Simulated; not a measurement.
# Hf2ClO4 (slab): what the fields show

```yaml
crystal:
  lattice:
    - [3.58745, 0.00000, 0.00000]
    - [-1.79372, 3.10682, 0.00000]
    - [0.00000, 0.00000, 21.36123]
  atoms:
    - { symbol: O, position: [0.00000, 0.00000, 0.18726] }
    - { symbol: Hf, position: [0.66667, 0.33333, 0.22154] }
    - { symbol: O, position: [0.33333, 0.66667, 0.25582] }
    - { symbol: O, position: [0.66667, 0.33333, 0.31971] }
    - { symbol: Hf, position: [0.33333, 0.66667, 0.35442] }
    - { symbol: O, position: [0.00000, 0.00000, 0.39142] }
    - { symbol: Cl, position: [0.16667, 0.66667, 0.49441] }
```

A point of a scan over the structure, not its minimum; not relaxed (largest force 1.4 eV/Å); PAW files of the earlier set (soft_1); spin-polarised.

Level of theory: DFT PBE+D3(BJ), scalar-relativistic, plane waves, PAW.

In a PAW calculation such maps are meaningful between the atoms, not at the nuclei.

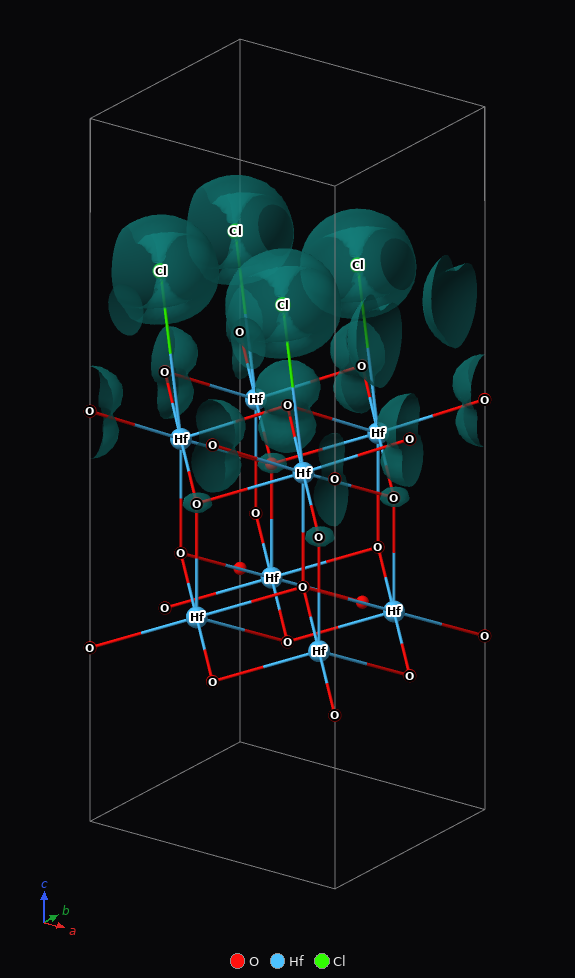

Figure 1. Isosurfaces of the spin density at +0.04 (teal) and −0.04 e/Å³ (pink), seen slightly off an axis. Sticks mark near contacts.

Which atoms carry the moments, and with what signs?

Answer. The spin density sits on Cl: +0.7 μB in one cell of 7 atoms, with smaller moments on other sites: O (up to +0.18 μB): a single local moment. The cell of the calculation (7 atoms) carries 1.0 μB of net spin moment. Only one sign reaches the isovalue.

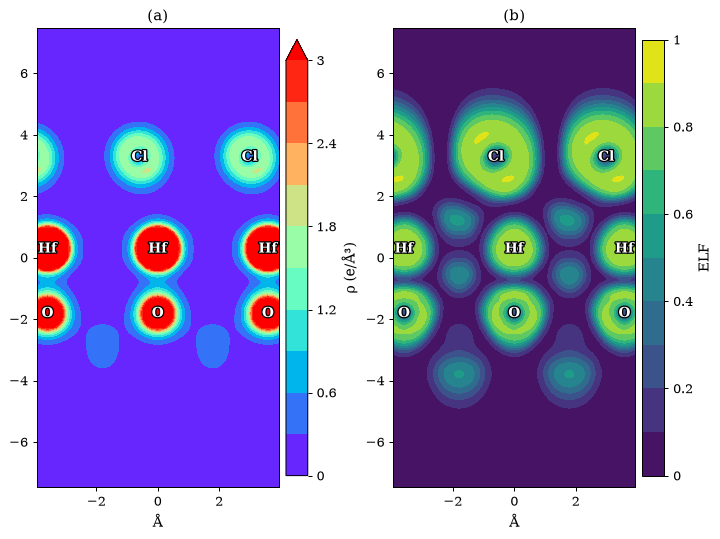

Figure 2. (a) valence electron density; (b) electron localisation function on the (010) plane of the calculation cell, a cut from vacuum to vacuum.

Describe what can be read from this map.

Answer. Atoms in the plane: O, Hf and Cl.
Hf–O (2.11 Å): ρ is about 0.68 e/Å³ halfway; the ELF peaks at about 0.85 in the valence shell of O, 0.6 Å from its nucleus, and drops to about 0.20 between the two atoms: no localised pair shows between them.
Hf–Cl (3.05 Å): ρ is about 0.15 e/Å³ halfway; the ELF peaks at about 0.90 in the valence shell of Cl, 0.8 Å from its nucleus, and drops to about 0.05 between the two atoms (no shared electron pair shows on this line).
The density dies away to nearly zero in the vacuum.
The features right at Hf lie inside the PAW spheres, where the map follows smoothed inner orbitals and isn't to be read closely.

Does the calculation make it a metal, or give it a gap?

Answer. It is gapless in this calculation (a metal or semimetal).

Time and hardware: the PBE+D3(BJ) single point behind this (7 atoms in its input) took 62 s on one thread of AMD EPYC 9R45 (Zen 5), with a peak memory of 0.93 GiB. The command was `dft run input.yaml --threads 1 --pin off --max-ram 3072MiB --backend cpu --events-out ev --progress --plain --runs-dir out`. The host was shared, so the time is rough. The program was a development build.
